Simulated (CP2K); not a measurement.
**CH2N2 (cyanamide) at PM3**

What is the energy change on altering one bond length of CH2N2 (cyanamide) at PM3? 

Program for the calculation: CP2K 2026.2.

4 further runs of the same task are left out: 3 that didn't finish, 1 set aside as unsound or not needed.

**Measured values to compare with.**

NIST CCCBDB quotes, for the gas: dipole moment 4.32 D.

The results are compared with them further down.

## Step 1: The molecule

CH2N2: 5 atoms, total charge 0, spin state singlet. As SMILES, `N#CN`. The coordinates come from a PBE0-D4/def2-TZVP relaxation.

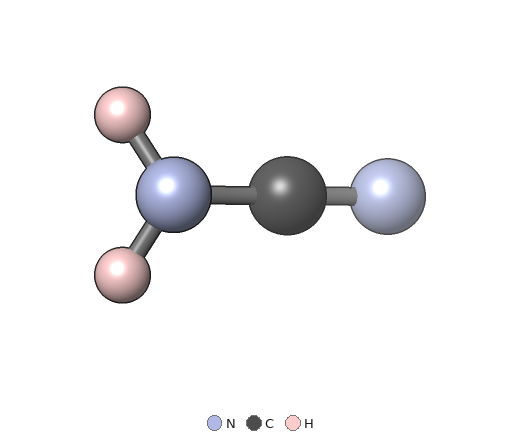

The structure, seen from a chosen angle (nitrogen light blue, carbon dark grey, hydrogen pink).

## Step 2: A single-point energy at PM3

molecule.xyz

```xyz
5

N      0.447810    -1.270520     1.345510
C      0.216740    -0.523780     0.496350
N     -0.007960     0.313840    -0.518670
H     -0.900000     0.205110    -0.976640
H      0.243420     1.275350    -0.346570
```

qs.inp

```
&GLOBAL
   PROJECT_NAME qs
   RUN_TYPE ENERGY
   PRINT_LEVEL MEDIUM
&END GLOBAL
&FORCE_EVAL
   METHOD Quickstep
   &DFT
      CHARGE 0
      MULTIPLICITY 1
      &QS
         METHOD PM3
         EPS_DEFAULT 1.0E-10
         &SE
            &COULOMB
               CUTOFF [angstrom] 50
               RC_RANGE [angstrom] 0
            &END COULOMB
            &EXCHANGE
               CUTOFF [angstrom] 50
               RC_RANGE [angstrom] 0
            &END EXCHANGE
         &END SE
      &END QS
      &POISSON
         PERIODIC NONE
         POISSON_SOLVER ANALYTIC
      &END POISSON
      &SCF
         SCF_GUESS ATOMIC
         EPS_SCF 1.0E-07
         MAX_SCF 80
         &DIAGONALIZATION
            ALGORITHM STANDARD
         &END DIAGONALIZATION
         &MIXING
            METHOD DIRECT_P_MIXING
            ALPHA 0.4
         &END MIXING
      &END SCF
      &PRINT
         &MOMENTS
            PERIODIC F
            REFERENCE COM
            MAX_MOMENT 1
         &END MOMENTS
         &MO ON
            ENERGIES T
            OCCUPATION_NUMBERS T
            NDIGITS 6
            &EACH
               QS_SCF 0
            &END EACH
            ADD_LAST NUMERIC
         &END MO
         &HIRSHFELD OFF
         &END HIRSHFELD
      &END PRINT
   &END DFT
   &SUBSYS
      &CELL
         ABC [angstrom] 11.3 12.5 12.3
         PERIODIC NONE
      &END CELL
      &TOPOLOGY
         COORD_FILE_NAME molecule.xyz
         COORD_FILE_FORMAT XYZ
         &CENTER_COORDINATES
         &END CENTER_COORDINATES
      &END TOPOLOGY
   &END SUBSYS
&END FORCE_EVAL
```

On the command line:

```sh
$ OMP_NUM_THREADS=1 cp2k.psmp -i qs.inp -o qs.out
```

What it wrote:

```text
CP2K| version string:                                       CP2K version 2026.2
[...]
 GLOBAL| Method name                                                        CP2K
[...]
 GLOBAL| Run type                                                         ENERGY
[...]
                             - Atoms:                                          5
[...]
                             - Spherical basis functions:                     14
[...]
 Number of electrons:                                                         16
[...]
     1 P_Mix/Diag. 0.40E+00    0.0     0.84103718       -13.1394029579 -1.31E+01
[...]
    19 DIIS/Diag.  0.32E-07    0.0     0.00000004       -17.3689441541 -7.11E-14
  *** SCF run converged in    19 steps ***
  Core-core repulsion energy [eV]:                            690.88516833758149
  Core Hamiltonian energy [eV]:                              -741.16838623856097
  Two-electron integral energy [eV]:                         -844.69957731888019
  Electronic energy [eV]:                                   -1163.51817489800101
  Total energy [eV]:                                         -472.63300656041952
  Atomic reference energy [eV]:                               474.33360072811126
  Heat of formation [kcal/mol]:                                39.21663625383104
[...]
 SE_DIPOLE| Moment [Debye]          1.48891662      -2.76659481       1.99744970
 SE_DIPOLE| Derivative [a.u.]       0.00000000       0.00000000       0.00000000
 ENERGY| Total FORCE_EVAL ( QS ) energy [hartree]            -17.368944154104224
[...]
```

Run time: 0.28 s. Hardware: 1 thread of Arm Neoverse V1, shared host.

## Step 3: The distorted shape, same level

molecule.xyz

```xyz
5

N      0.515226    -1.521827     1.650041
C      0.284156    -0.775087     0.800881
N     -0.007960     0.313840    -0.518670
H     -0.900000     0.205110    -0.976640
H      0.243420     1.275350    -0.346570
```

run.inp

```
&GLOBAL
  PROJECT run
  RUN_TYPE ENERGY
  PRINT_LEVEL MEDIUM
&END GLOBAL

&FORCE_EVAL
  METHOD Quickstep
  &DFT
    &QS
      METHOD PM3
      EPS_DEFAULT 1.0E-10
      &SE
        &COULOMB
          CUTOFF [angstrom] 50
          RC_RANGE [angstrom] 0
        &END COULOMB
        &EXCHANGE
          CUTOFF [angstrom] 50
          RC_RANGE [angstrom] 0
        &END EXCHANGE
      &END SE
    &END QS
    # no periodic images
    &POISSON
      PERIODIC NONE
      POISSON_SOLVER ANALYTIC
    &END POISSON
    &SCF
      SCF_GUESS ATOMIC
      EPS_SCF 1.0E-07
      MAX_SCF 80
      &DIAGONALIZATION
        ALGORITHM STANDARD
      &END DIAGONALIZATION
      &MIXING
        METHOD DIRECT_P_MIXING
        ALPHA 0.4
      &END MIXING
    &END SCF
    &PRINT
      &MOMENTS
        PERIODIC F
        REFERENCE COM
        MAX_MOMENT 1
      &END MOMENTS
      &MO ON
        ENERGIES T
        OCCUPATION_NUMBERS T
        NDIGITS 6
        &EACH
          QS_SCF 0
        &END EACH
        ADD_LAST NUMERIC
      &END MO
      &HIRSHFELD OFF
      &END HIRSHFELD
    &END PRINT
  &END DFT
  &SUBSYS
    # vacuum box
    &CELL
      ABC 11.4 12.8 12.6
      PERIODIC NONE
    &END CELL
    &TOPOLOGY
      COORD_FILE_NAME molecule.xyz
      COORD_FILE_FORMAT XYZ
      &CENTER_COORDINATES
      &END CENTER_COORDINATES
    &END TOPOLOGY
  &END SUBSYS
&END FORCE_EVAL
```

On the command line:

```sh
$ OMP_NUM_THREADS=1 cp2k.psmp -i run.inp -o run.out
```

What it wrote:

```text
CP2K| version string:                                       CP2K version 2026.2
[...]
 GLOBAL| Method name                                                        CP2K
[...]
 GLOBAL| Run type                                                         ENERGY
[...]
                             - Atoms:                                          5
[...]
                             - Spherical basis functions:                     14
[...]
 Number of electrons:                                                         16
[...]
     1 P_Mix/Diag. 0.40E+00    0.0     0.90695083       -13.3708222633 -1.34E+01
[...]
    19 DIIS/Diag.  0.34E-07    0.0     0.00000004       -17.3110439171 -3.55E-14
  *** SCF run converged in    19 steps ***
  Core-core repulsion energy [eV]:                            635.45952600996736
  Core Hamiltonian energy [eV]:                              -733.34069825126358
  Two-electron integral energy [eV]:                         -746.35257748772676
  Electronic energy [eV]:                                   -1106.51698699512690
  Total energy [eV]:                                         -471.05746098515959
  Atomic reference energy [eV]:                               474.33360072811126
  Heat of formation [kcal/mol]:                                75.54958323210141
[...]
 SE_DIPOLE| Moment [Debye]          1.68697609      -3.02761370       2.08137548
 SE_DIPOLE| Derivative [a.u.]       0.00000000       0.00000000       0.00000000
 ENERGY| Total FORCE_EVAL ( QS ) energy [hartree]            -17.311043917072350
[...]
```

Wall time 0.3 s (1 thread of Arm Neoverse V1, shared host).

## Step 4: What came out

Level: PM3.

```
                                                         quantity          value
                                        first shape: total energy   -17.36894 Eh
                                       first shape: dipole moment         3.72 D
                                         first shape: HOMO energy      -10.01 eV
                                   first shape: heat of formation  39.2 kcal/mol
                                    distorted shape: total energy   -17.31104 Eh
                                   distorted shape: dipole moment         4.04 D
                                     distorted shape: HOMO energy      -10.59 eV
                               distorted shape: heat of formation  75.5 kcal/mol
energy change with the C2–N3 bond stretched from 1.335 to 1.736 Å       1.576 eV
```

**Reading.** With the C2–N3 bond stretched from 1.335 to 1.736 Å the energy rises by 1.58 eV (152 kJ/mol). The first shape isn't relaxed at this level, so the change isn't measured from a minimum. The measured dipole moment is 4.32 D (NIST CCCBDB); the computed value is 0.60 D (14 %) too low.
